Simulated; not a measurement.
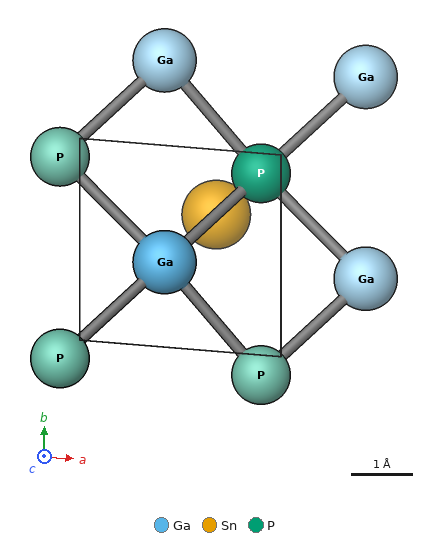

**Figure 1.** The input geometry (ball-and-stick view of the reduced cell, along the c axis; neighbours outside the cell are drawn fainter). An atom can appear more than once, as a periodic image.

GaSnP: single-point calculation

- system: GaSnP (I4mm, 3 atoms in the cell)
- method: DFT, PBE, plane waves, PAW, no spin polarisation

The structure was made by a generator, so it may or may not be a known phase.

Input file
```yaml
crystal:
  lattice:
    - [0.0, 2.462869873, 5.8242987215]
    - [2.4626686068, 0.0, 5.8242987215]
    - [2.4626686068, 2.462869873, 0.0]
  atoms:
    - { symbol: Ga, position: [0.5788373377, 0.5788373377, 0.4211626623] }
    - { symbol: Sn, position: [0.3219611694, 0.3219611694, 0.6780388306] }
    - { symbol: P, position: [0.0992024528, 0.0992024528, 0.9007975472] }
basis:
  ecutwfc: "450 eV"
kpoints:
  mp_grid: { grid: [16, 16, 16] }
hamiltonian:
  xc: pbe
scf:
  occupations: { method: gaussian, width: 0.1 }
output:
  forces: true
  eigenvalues: true
  stress: true
```

Launched with:
```bash
dft run input.yaml --threads 1 --pin off --max-ram 2560MiB --backend cpu --events-out ev --progress --plain --runs-dir out
```

Log
```
Engine: dft, x86_64-unknown-linux-gnu
Pseudopotentials: kind: paw
Pseudopotential: Ga, paw, valence charge 13, recommended cutoff 420 eV (normal), Ga.paw
Pseudopotential: Sn, paw, valence charge 14, recommended cutoff 420 eV (normal), Sn.paw
Pseudopotential: P, paw, valence charge 5, recommended cutoff 420 eV (normal), P.paw
Functional definition: PBE
  parameter kappa = 0.804
  parameter beta = 0.06672455060314922
  exchange = pbe_x(kappa = kappa, mu = beta*pi^2/3)
  correlation = pbe_c(beta = beta)
Crystal: 3 atoms, lattice volume = 70.651 Å³
Basis set: ecut = 450 eV, 1521 PW (Γ), exchange–correlation on 90×90×50 points (8 copies of the dense FFT grid, shifted against one another)
Bands: 20, of which v1, the nominal top of the filled ones, is band 16 counted from 1 (15 counted from 0)
Symmetry: 4 space group operations
Space group: Fmm2 (ITA 42), of the structure as read, at distance tolerance 4.1e-5 Å
k-points: 621 of 4096 (time reversal used)
Non-local potential: Ga, projectors of the file, l = 0: 2, l = 1: 2, l = 2: 3, l = 3: 1
Non-local potential: Sn, projectors of the file, l = 0: 2, l = 1: 2, l = 2: 2, l = 3: 2
Non-local potential: P, projectors of the file, l = 0: 2, l = 1: 2, l = 2: 2
PAW form: soft (Blöchl's): semilocal exchange-correlation on the pseudo side does not see the compensation charge
PAW one-centre angular grid: Ga, 590 points (default); XC on 64 Gauss nodes
PAW one-centre angular grid: Sn, 590 points (default); XC on 64 Gauss nodes
PAW one-centre angular grid: P, 110 points (default); XC on 64 Gauss nodes
Initial density: superposition of atomic densities (neutral atoms: chi_scale 0, normalization atom), corrected by the library's trained network
Initial wavefunctions: pseudopotential atomic-orbital guess
Functional: x = pbe(κ = 0.804, μ = 0.2195149727645171), c = pbe(β = 0.06672455060314922)
SCF iter   1: F=—  HF=-10562.632856 eV  |F-HF|=—  |Δ(HF+E_count)|=         —  Δρ=1.70e-3  dr2=1.87e-3  ethr=1.77e-3  ⟨swp⟩=6.2  Hψ=64741  notcnv=0
preconditioner: auto → Kerker (q_TF=auto, 2.391 Å⁻¹)  [metal: Δε(μ)=0.026 eV  Ē_g=16.120 eV  σ=0.100 eV  W_gap=0.14  n_scr=12 (ndim 8)  ℏωp=25.0 eV  f_vac=0.000  D(μ)=1.14/eV (n_scr^D=2)]
SCF iter   2: F=—  HF=-10562.631009 eV  |F-HF|=—  |Δ(HF+E_count)|=   1.85e-3  Δρ=9.85e-4  dr2=7.65e-4  ethr=5.83e-6  ⟨swp⟩=2.3  Hψ=27753  notcnv=0
SCF iter   3: F=—  HF=-10562.631063 eV  |F-HF|=—  |Δ(HF+E_count)|=   5.32e-5  Δρ=4.80e-4  dr2=1.16e-4  ethr=2.39e-6  ⟨swp⟩=2.0  Hψ=22276  notcnv=0
SCF iter   4: F=—  HF=-10562.631012 eV  |F-HF|=—  |Δ(HF+E_count)|=   5.09e-5  Δρ=1.98e-4  dr2=2.70e-5  ethr=3.64e-7  ⟨swp⟩=2.2  Hψ=18283  notcnv=0
SCF iter   5: F=—  HF=-10562.631016 eV  |F-HF|=—  |Δ(HF+E_count)|=   4.74e-6  Δρ=9.99e-5  dr2=6.36e-6  ethr=8.44e-8  ⟨swp⟩=2.1  Hψ=22047  notcnv=0
SCF iter   6: F=—  HF=-10562.631018 eV  |F-HF|=—  |Δ(HF+E_count)|=   1.37e-6  Δρ=2.64e-5  dr2=6.67e-7  ethr=1.99e-8  ⟨swp⟩=2.1  Hψ=21299  notcnv=0
SCF iter   7: F=-10562.631018 eV  HF=-10562.631018 eV  |F-HF|=2.40e-8  |Δ(HF+E_count)|=   3.73e-7  Δρ=6.10e-6  dr2=6.77e-8  ethr=3.13e-10  ⟨swp⟩=5.6  Hψ=67739  notcnv=0
SCF 1 converged in 7 iterations: F = -10562.631018 eV  dr2 = 6.77e-8
  greatest PAW one-centre occupation: 0.994 electrons in one spin orbital (limit 2), on the Ga atom at site 0 (counted from 0), in its partial waves of l = 2
```

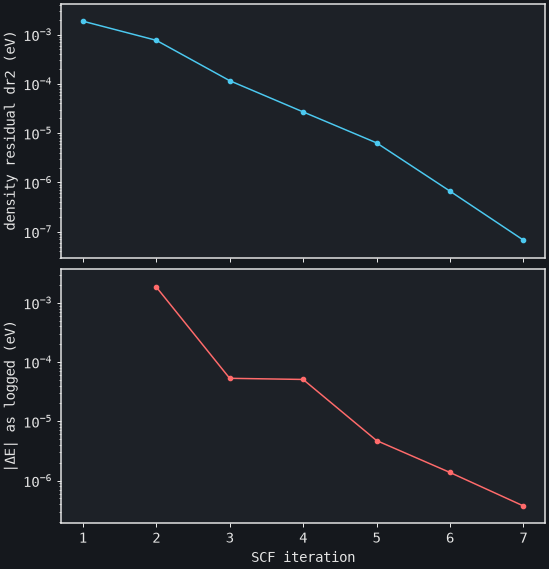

**Figure 2.** Convergence of the self-consistent field: density residual dr2 and size of the energy change against the SCF iteration. The residual falls at every step.

```
SCF converged after 7 iterations
Free energy (F): -10562.631018 eV
Harris-Foulkes:  -10562.631018 eV  (|F-HF|=2.40e-8)
Internal energy: -10562.625313 eV  (E = F + TS)
E sigma→0 (E₀):  -10562.628165 eV
Entropy (-TS):   -0.005705 eV (-1.902 meV/atom)
Fermi energy:    8.217434 eV
--- Per-component energies (eV) ---
  E_band       = -160.003144
  E_kinetic    = 370.520401
  E_local      = -3142.200690  (includes V_loc(G=0)·N_el)
  E_nonlocal   = 425.457906
  E_hartree    = 1585.668744
  E_xc         = -512.433702
  E_vxc        = -213.712277  (∫ρ·V_xc dr)
  E_paw        = -6692.875661  (= ΣΔE_a)
  E_vpaw       = -771.400605  (= ΣTr[D̂ρ^β])
  E_aug_tail   = -0.000147  (compensation charges beyond the density's cutoff)
  E_ewald      = -2596.762162
  E_smearing   = -0.005705  (= −TS)
  E_closure    = -0.000000  (closes the sum)
  Σ components = -10562.631018   (vs F -10562.631018, Δ=0.00e0)
--- Forces (eV/Å), atoms counted from 1 ---
  atom   1  Ga    -0.00000000     0.00000000     0.00068279
  atom   2  Sn    -0.00000000     0.00000000    -0.00087257
  atom   3  P     -0.00000000     0.00000000     0.00013440
  max |Σ_I F_I| component: 5.54e-5 eV/Å
--- Stress (GPa, compression-positive) ---
        0.006958       0.000000       0.000000
        0.000000       0.001011      -0.000000
        0.000000      -0.000000      -0.004846
  P = ⅓ Tr σ = 0.0010 GPa (0.010 kbar)
--- Band table (eV; the first three rows and the last of 621) ---
  k-point 0: bands = ["-13.1723", "-13.1479", "-13.0633", "-13.0632", "-13.0596", "-6.9294", "-6.7328", "-6.7285", "-6.7285", "-6.7106", "-4.4029", "0.7347", "2.9731", "6.5596", "6.5608", "7.8751", "11.8195", "12.1243", "12.1246", "12.6619"]
  k-point 1: bands = ["-13.1695", "-13.1467", "-13.0645", "-13.0631", "-13.0607", "-6.9243", "-6.7315", "-6.7292", "-6.7284", "-6.7128", "-4.3644", "0.7522", "3.0313", "5.9871", "6.6063", "8.3730", "11.1071", "12.1697", "12.3941", "12.8537"]
  k-point 2: bands = ["-13.1631", "-13.1417", "-13.0682", "-13.0638", "-13.0628", "-6.9105", "-6.7347", "-6.7280", "-6.7240", "-6.7190", "-4.2492", "0.8070", "3.1743", "5.0717", "6.7430", "9.0915", "10.0521", "12.3015", "12.3951", "13.4062"]
  k-point 620: bands = ["-13.1723", "-13.1464", "-13.0633", "-13.0633", "-13.0596", "-6.9277", "-6.7328", "-6.7280", "-6.7279", "-6.7106", "-4.2546", "-0.5267", "6.3906", "6.4765", "6.4776", "7.3892", "8.6167", "12.5110", "12.8409", "12.8413"]
```

Key numbers

| quantity | value |
| --- | --- |
| outcome | converged |
| space group (tolerance 0.01 Å) | I4mm (107) |
| electrons treated | 32 |
| free energy | −10562.6310 eV |
| Fermi energy | 8.217 eV |
| gap on the k-point mesh | none (metallic) |
| pressure | 0.00 GPa |
| largest force (length of the vector) | 0.001 eV/Å |
| hardware | 1 thread of AMD EPYC (Zen 5), 16 GiB of memory available, shared host |
| wall time | 29 s |
| peak memory | 1.2 GiB |

Remarks

Settings chosen away from the usual ones: basis.ecutwfc set to 450 eV (from 420).
